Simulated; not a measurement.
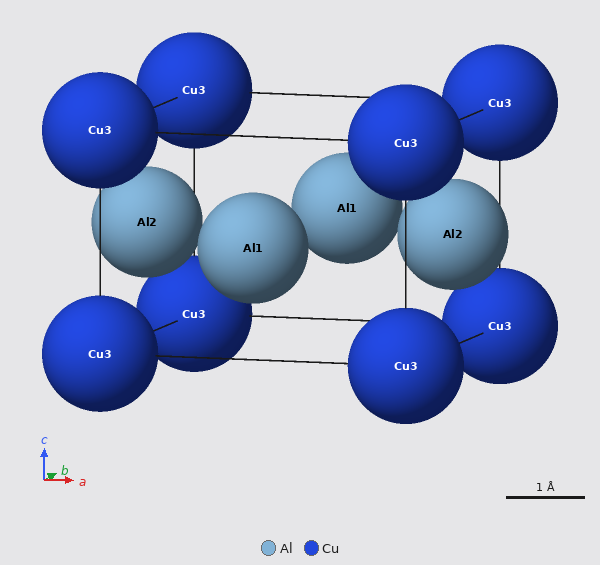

The structure as given in the input (spheres-only view of the cell of the calculation, seen slightly off an axis; atoms are numbered from 1 in the order of the input).

**Geometry relaxation of Al₂Cu (part 1 of 2)**

System: Al₂Cu (P4/mmm, 3 atoms in the cell).
Method: DFT, PBEsol, PAW with the program's default frozen-core files, scalar-relativistic, no spin polarisation.

The structure derives from a Materials Project entry. It belongs to a series of runs on one base structure; here: cell and atoms relaxed, PAW files. Figures and captions count atoms from 1; the log counts them from 0 in places.

The input
```yaml
crystal:
  lattice:
    - [4.105182, 0.0, 0.0]
    - [0.0, 4.105182, 0.0]
    - [0.0, 0.0, 2.891313]
  atoms:
    - { symbol: Al, position: [0.5, 0.0, 0.5] }
    - { symbol: Al, position: [0.0, 0.5, 0.5] }
    - { symbol: Cu, position: [0.0, 0.0, 0.0] }
kpoints:
  mp_grid: { grid: [9, 9, 12] }
scf:
  occupations: { method: fermi_dirac, width: 0.05 }
hamiltonian:
  xc: pbesol
  pseudopotentials: { kind: paw }
output:
  forces: true
  stress: true
  write_density: true
  write_potential: true
  elf: true
  volumetric_format: npy
relax:
  f_tol: 0.005
  max_steps: 50
  cell: {}
```

Run as:
```bash
dft run input.yaml --threads 1 --pin off --max-ram 3072MiB --backend cpu --events-out ev --progress --plain --runs-dir out
```

Output
```
Engine: dft, aarch64-unknown-linux-gnu
Pseudopotentials: kind: paw
Pseudopotential: Al, paw, valence charge 3, recommended cutoff 420 eV (normal), Al.paw
Pseudopotential: Cu, paw, valence charge 19, recommended cutoff 420 eV (normal), Cu.paw
Functional definition: PBEsol
  exchange = pbesol_x
  correlation = pbesol_c
Crystal: 3 atoms, lattice volume = 48.726 Å³
Basis set: ecut = 420 eV, 945 PW (Γ), exchange–correlation on 60×60×40 points (8 copies of the dense FFT grid, shifted against one another)
Bands: 17, of which v1, the nominal top of the filled ones, is band 13 counted from 1 (12 counted from 0)
Symmetry: 16 space group operations
Space group: P4/mmm (ITA 123), of the structure as read, at distance tolerance 3.7e-5 Å
k-points: 105 of 972
Non-local potential: Al, projectors of the file, l = 0: 2, l = 1: 2, l = 2: 1
Non-local potential: Cu, projectors of the file, l = 0: 3, l = 1: 2, l = 2: 3, l = 3: 1
PAW form: soft (Blöchl's): semilocal exchange-correlation on the pseudo side does not see the compensation charge
PAW frozen core: Al, regenerated for the run's functional, and the local potential with it (the file was generated under x = pbe(κ = 0.804, μ = 0.2195149727645171), c = pbe(β = 0.06672455060314922))
PAW frozen core: Cu, regenerated for the run's functional, and the local potential with it (the file was generated under x = pbe(κ = 0.804, μ = 0.2195149727645171), c = pbe(β = 0.06672455060314922))
PAW one-centre angular grid: Al, 110 points (default); XC on 64 Gauss nodes
PAW one-centre angular grid: Cu, 590 points (default); XC on 64 Gauss nodes
Initial density: superposition of atomic densities (neutral atoms: chi_scale 0, normalization atom), corrected by the library's trained network
Initial wavefunctions: pseudopotential atomic-orbital guess
Functional: x = pbesol(κ = 0.804, μ = 0.12345679012345678), c = pbesol(β = 0.046)
SCF iter   1: F=—  HF=-7637.954545 eV  |F-HF|=—  |Δ(HF+E_count)|=         —  Δρ=1.31e-2  dr2=5.09e-2  ethr=1.77e-3  ⟨swp⟩=5.5  Hψ=9258  notcnv=0
preconditioner: auto → Kerker (q_TF=auto, 2.441 Å⁻¹)  [metal: Δε(μ)=0.007 eV  Ē_g=8.007 eV  σ=0.050 eV  W_gap=0.03  n_scr=10 (ndim 8)  ℏωp=21.9 eV  f_vac=0.000  D(μ)=1.03/eV (n_scr^D=4)]
SCF iter   2: F=—  HF=-7637.946266 eV  |F-HF|=—  |Δ(HF+E_count)|=   8.28e-3  Δρ=1.13e-3  dr2=8.54e-4  ethr=2.04e-4  ⟨swp⟩=2.0  Hψ=3739  notcnv=0  defer=6
SCF iter   3: F=—  HF=-7637.945733 eV  |F-HF|=—  |Δ(HF+E_count)|=   5.33e-4  Δρ=1.45e-3  dr2=1.10e-3  ethr=3.42e-6  ⟨swp⟩=2.4  Hψ=2896  notcnv=0  defer=6
SCF iter   4: F=—  HF=-7637.945535 eV  |F-HF|=—  |Δ(HF+E_count)|=   1.98e-4  Δρ=6.18e-4  dr2=2.34e-4  ethr=3.42e-6  ⟨swp⟩=1.3  Hψ=1979  notcnv=0  defer=6
SCF iter   5: F=—  HF=-7637.945502 eV  |F-HF|=—  |Δ(HF+E_count)|=   3.26e-5  Δρ=1.65e-4  dr2=2.00e-5  ethr=9.37e-7  ⟨swp⟩=1.2  Hψ=1820  notcnv=0  defer=6
SCF iter   6: F=—  HF=-7637.945528 eV  |F-HF|=—  |Δ(HF+E_count)|=   2.62e-5  Δρ=2.92e-5  dr2=7.25e-7  ethr=8.01e-8  ⟨swp⟩=2.5  Hψ=2550  notcnv=0  defer=6
SCF iter   7: F=-7637.945528 eV  HF=-7637.945528 eV  |F-HF|=6.37e-9  |Δ(HF+E_count)|=   1.72e-7  Δρ=4.67e-6  dr2=1.48e-8  ethr=4.00e-10  ⟨swp⟩=8.0  Hψ=9918  notcnv=0
SCF 1 converged in 7 iterations: F = -7637.945528 eV  dr2 = 1.48e-8
  greatest PAW one-centre occupation: 1.000 electrons in one spin orbital (limit 2), on the Cu atom at site 2 (counted from 0), in its partial waves of l = 0
relax step   1: F+E_penalty+E_count = -7637.94552796 eV  Δ(F+E_penalty+E_count) = +0.000e0 eV  max|allowed force component| = 1.167e-30 eV/Å  Δτ_max = 0.0000 Å  P = -2.314 GPa  Ω = 48.726 Å³  (7 SCF iters, dr2 threshold 1.00e-7 eV, accepted)
Crystal: 3 atoms, lattice volume = 47.907 Å³
Basis set: ecut = 420 eV, 929 PW (Γ), exchange–correlation on 60×60×40 points (8 copies of the dense FFT grid, shifted against one another)
Initial density: handed on by an earlier stage of this run
Initial wavefunctions: those handed on with the density
iter 1 solved again at ethr=5.60e-5 eV; its pass at ethr=3.10e-3 eV (dr2=1.40e-2 eV) is discarded
SCF iter   1: F=—  HF=-7637.960402 eV  |F-HF|=—  |Δ(HF+E_count)|=         —  Δρ=6.19e-3  dr2=1.40e-2  ethr=5.60e-5  ⟨swp⟩=1.0  Hψ=10371  notcnv=0
preconditioner: auto → Kerker (q_TF=auto, 2.448 Å⁻¹)  [metal: Δε(μ)=0.062 eV  Ē_g=8.166 eV  σ=0.050 eV  W_gap=0.29  n_scr=10 (ndim 8)  ℏωp=22.1 eV  f_vac=0.000  D(μ)=0.96/eV (n_scr^D=4)]
SCF iter   2: F=—  HF=-7637.958318 eV  |F-HF|=—  |Δ(HF+E_count)|=   2.08e-3  Δρ=1.02e-3  dr2=5.57e-4  ethr=5.60e-5  ⟨swp⟩=2.0  Hψ=2778  notcnv=0
SCF iter   3: F=—  HF=-7637.957993 eV  |F-HF|=—  |Δ(HF+E_count)|=   3.25e-4  Δρ=8.76e-4  dr2=4.30e-4  ethr=2.23e-6  ⟨swp⟩=2.1  Hψ=2579  notcnv=0
SCF iter   4: F=—  HF=-7637.957910 eV  |F-HF|=—  |Δ(HF+E_count)|=   8.33e-5  Δρ=2.22e-4  dr2=1.73e-5  ethr=1.72e-6  ⟨swp⟩=2.2  Hψ=2367  notcnv=0
SCF iter   5: F=—  HF=-7637.957962 eV  |F-HF|=—  |Δ(HF+E_count)|=   5.19e-5  Δρ=3.86e-5  dr2=1.08e-6  ethr=6.93e-8  ⟨swp⟩=2.1  Hψ=2693  notcnv=0
SCF iter   6: F=-7637.957961 eV  HF=-7637.957961 eV  |F-HF|=5.06e-8  |Δ(HF+E_count)|=   5.09e-8  Δρ=9.77e-6  dr2=9.95e-8  ethr=1.20e-9  ⟨swp⟩=8.0  Hψ=10858  notcnv=0
SCF 2 converged in 6 iterations: F = -7637.957961 eV  dr2 = 9.95e-8
relax step   2: F+E_penalty+E_count = -7637.95796144 eV  Δ(F+E_penalty+E_count) = -1.243e-2 eV  max|allowed force component| = 7.231e-31 eV/Å  Δτ_max = 0.0000 Å  P = -0.767 GPa  Ω = 47.907 Å³  energy of the carried Pulay correction = +3.154e-4 eV  (6 SCF iters, dr2 threshold 3.00e-7 eV, accepted)
Crystal: 3 atoms, lattice volume = 47.500 Å³
iter 1 solved again at ethr=1.55e-5 eV; its pass at ethr=3.10e-3 eV (dr2=3.87e-3 eV) is discarded
SCF iter   1: F=—  HF=-7637.960053 eV  |F-HF|=—  |Δ(HF+E_count)|=         —  Δρ=3.20e-3  dr2=3.86e-3  ethr=1.55e-5  ⟨swp⟩=1.0  Hψ=10424  notcnv=0
preconditioner: auto → Kerker (q_TF=auto, 2.452 Å⁻¹)  [metal: Δε(μ)=0.015 eV  Ē_g=8.252 eV  σ=0.050 eV  W_gap=0.07  n_scr=10 (ndim 8)  ℏωp=22.2 eV  f_vac=0.000  D(μ)=0.93/eV (n_scr^D=4)]
SCF iter   2: F=—  HF=-7637.959462 eV  |F-HF|=—  |Δ(HF+E_count)|=   5.91e-4  Δρ=6.58e-4  dr2=2.41e-4  ethr=1.54e-5  ⟨swp⟩=2.2  Hψ=2303  notcnv=0
SCF iter   3: F=—  HF=-7637.959399 eV  |F-HF|=—  |Δ(HF+E_count)|=   6.33e-5  Δρ=5.22e-4  dr2=1.57e-4  ethr=9.64e-7  ⟨swp⟩=2.1  Hψ=2570  notcnv=0
SCF iter   4: F=—  HF=-7637.959366 eV  |F-HF|=—  |Δ(HF+E_count)|=   3.25e-5  Δρ=1.50e-4  dr2=9.23e-6  ethr=6.29e-7  ⟨swp⟩=2.4  Hψ=2497  notcnv=0
SCF iter   5: F=—  HF=-7637.959366 eV  |F-HF|=—  |Δ(HF+E_count)|=   2.53e-7  Δρ=2.32e-5  dr2=4.54e-7  ethr=3.69e-8  ⟨swp⟩=2.4  Hψ=2847  notcnv=0
SCF iter   6: F=-7637.959366 eV  HF=-7637.959366 eV  |F-HF|=2.36e-8  |Δ(HF+E_count)|=   5.23e-9  Δρ=6.19e-6  dr2=3.98e-8  ethr=1.20e-9  ⟨swp⟩=7.9  Hψ=10275  notcnv=0
SCF 3 converged in 6 iterations: F = -7637.959366 eV  dr2 = 3.98e-8
relax step   3: F+E_penalty+E_count = -7637.95936603 eV  Δ(F+E_penalty+E_count) = -1.405e-3 eV  max|allowed force component| = 5.777e-30 eV/Å  Δτ_max = 0.0000 Å  P = +0.099 GPa  Ω = 47.500 Å³  energy of the carried Pulay correction = +4.754e-4 eV  (6 SCF iters, dr2 threshold 3.00e-7 eV, accepted)
Crystal: 3 atoms, lattice volume = 47.539 Å³
iter 1 solved again at ethr=4.31e-7 eV; its pass at ethr=3.10e-3 eV (dr2=1.08e-4 eV) is discarded
SCF iter   1: F=—  HF=-7637.959632 eV  |F-HF|=—  |Δ(HF+E_count)|=         —  Δρ=4.40e-4  dr2=9.23e-5  ethr=4.31e-7  ⟨swp⟩=2.0  Hψ=10115  notcnv=0
preconditioner: auto → Kerker (q_TF=auto, 2.451 Å⁻¹)  [metal: Δε(μ)=0.072 eV  Ē_g=8.271 eV  σ=0.050 eV  W_gap=0.34  n_scr=10 (ndim 8)  ℏωp=22.2 eV  f_vac=0.000  D(μ)=0.92/eV (n_scr^D=4)]
SCF iter   2: F=—  HF=-7637.959666 eV  |F-HF|=—  |Δ(HF+E_count)|=   3.34e-5  Δρ=2.00e-4  dr2=2.39e-5  ethr=3.69e-7  ⟨swp⟩=2.0  Hψ=2290  notcnv=0
SCF iter   3: F=—  HF=-7637.959659 eV  |F-HF|=—  |Δ(HF+E_count)|=   6.52e-6  Δρ=1.36e-4  dr2=8.63e-6  ethr=9.54e-8  ⟨swp⟩=2.2  Hψ=2619  notcnv=0
SCF iter   4: F=—  HF=-7637.959657 eV  |F-HF|=—  |Δ(HF+E_count)|=   2.46e-6  Δρ=3.53e-5  dr2=5.10e-7  ethr=3.45e-8  ⟨swp⟩=2.2  Hψ=2551  notcnv=0
iter 5 did not close the SCF: its close was put off for the readings that it lacked (scf_convergence_deferred on its scf_iter line)
SCF iter   5: F=-7637.959657 eV  HF=-7637.959657 eV  |F-HF|=1.59e-8  |Δ(HF+E_count)|=   1.05e-7  Δρ=4.50e-6  dr2=1.39e-8  ethr=2.04e-9  ⟨swp⟩=1.5  Hψ=2025  notcnv=0
SCF iter   6: F=-7637.959657 eV  HF=-7637.959657 eV  |F-HF|=4.53e-10  |Δ(HF+E_count)|=   1.07e-9  Δρ=1.61e-6  dr2=1.58e-9  ethr=5.57e-11  ⟨swp⟩=5.2  Hψ=9863  notcnv=0
SCF 4 converged in 6 iterations: F = -7637.959657 eV  dr2 = 1.58e-9
relax step   4: F+E_penalty+E_count = -7637.95965672 eV  Δ(F+E_penalty+E_count) = -2.907e-4 eV  max|allowed force component| = 3.069e-30 eV/Å  Δτ_max = 0.0000 Å  P = -0.003 GPa  Ω = 47.539 Å³  energy of the carried Pulay correction = +4.590e-4 eV  (6 SCF iters, dr2 threshold 3.00e-7 eV, accepted)
Initial wavefunctions: pseudopotential atomic-orbital guess (no wavefunctions were taken with the density)
iter 1 solved again at ethr=4.08e-8 eV; its pass at ethr=3.10e-3 eV (dr2=1.02e-5 eV) is discarded
SCF iter   1: F=—  HF=-7637.959209 eV  |F-HF|=—  |Δ(HF+E_count)|=         —  Δρ=3.56e-5  dr2=6.60e-8  ethr=4.08e-8  ⟨swp⟩=3.0  Hψ=13786  notcnv=0
preconditioner: auto → Kerker (q_TF=auto, 2.451 Å⁻¹)  [metal: Δε(μ)=0.071 eV  Ē_g=8.269 eV  σ=0.050 eV  W_gap=0.34  n_scr=10 (ndim 8)  ℏωp=22.2 eV  f_vac=0.000  D(μ)=0.92/eV (n_scr^D=4)]
SCF iter   2: F=—  HF=-7637.959255 eV  |F-HF|=—  |Δ(HF+E_count)|=   4.59e-5  Δρ=1.91e-5  dr2=4.99e-8  ethr=2.64e-10  ⟨swp⟩=2.4  Hψ=3034  notcnv=0
SCF iter   3: F=—  HF=-7637.959255 eV  |F-HF|=—  |Δ(HF+E_count)|=   2.50e-8  Δρ=6.99e-6  dr2=4.47e-9  ethr=2.00e-10  ⟨swp⟩=1.4  Hψ=2033  notcnv=0
SCF iter   4: F=—  HF=-7637.959255 eV  |F-HF|=—  |Δ(HF+E_count)|=   2.40e-9  Δρ=4.86e-7  dr2=1.57e-10  ethr=1.79e-11  ⟨swp⟩=2.3  Hψ=2933  notcnv=0
iter 5 did not close the SCF: its close was put off for the readings that it lacked (scf_convergence_deferred on its scf_iter line)
SCF iter   5: F=-7637.959255 eV  HF=-7637.959255 eV  |F-HF|=1.36e-11  |Δ(HF+E_count)|=  9.64e-11  Δρ=2.58e-7  dr2=2.91e-11  ethr=1.00e-12  ⟨swp⟩=2.3  Hψ=2678  notcnv=0
SCF iter   6: F=-7637.959255 eV  HF=-7637.959255 eV  |F-HF|=0.00e0  |Δ(HF+E_count)|=  7.28e-12  Δρ=5.97e-8  dr2=3.43e-12  ethr=1.00e-12  ⟨swp⟩=4.0  Hψ=7374  notcnv=0
SCF 5 converged in 6 iterations: F = -7637.959255 eV  dr2 = 3.43e-12
relax step   5: F+E_penalty+E_count = -7637.95925488 eV  Δ(F+E_penalty+E_count) = +4.018e-4 eV  max|allowed force component| = 3.784e-30 eV/Å  Δτ_max = 0.0000 Å  P = -0.011 GPa  Ω = 47.539 Å³  stress off target by 4.16e-2 GPa  SCF on the basis re-selected at this cell (its energy is not comparable with the rows above)  (6 SCF iters)
```

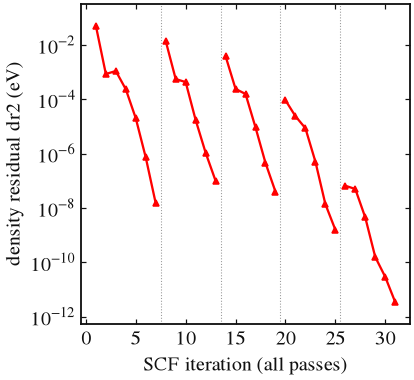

Convergence of the self-consistent field: density residual dr2 against the SCF iteration. The dotted lines part the SCF passes of the relaxation: geometry steps, rejected trials and re-solves on a re-selected basis. The 5 passes take 6 to 7 iterations each, 31 in all.

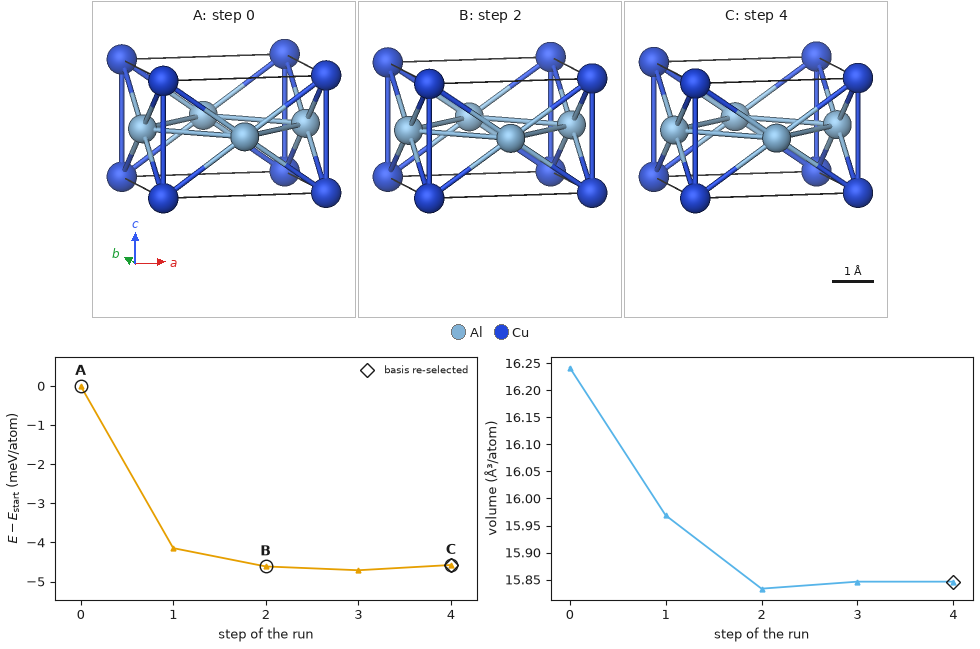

Frames of the relaxation (ball-and-stick view of the cell of the calculation, seen slightly off an axis) above the curves, on which the letters mark them (the first geometry is step 0 here and step 1 in the log).

Cost: the run behind this (3 atoms in its input) took 25 s (wall time) on one thread of Arm Neoverse V1, with a peak memory of 0.38 GiB. The host was shared, so the time is rough. The program was a development build.
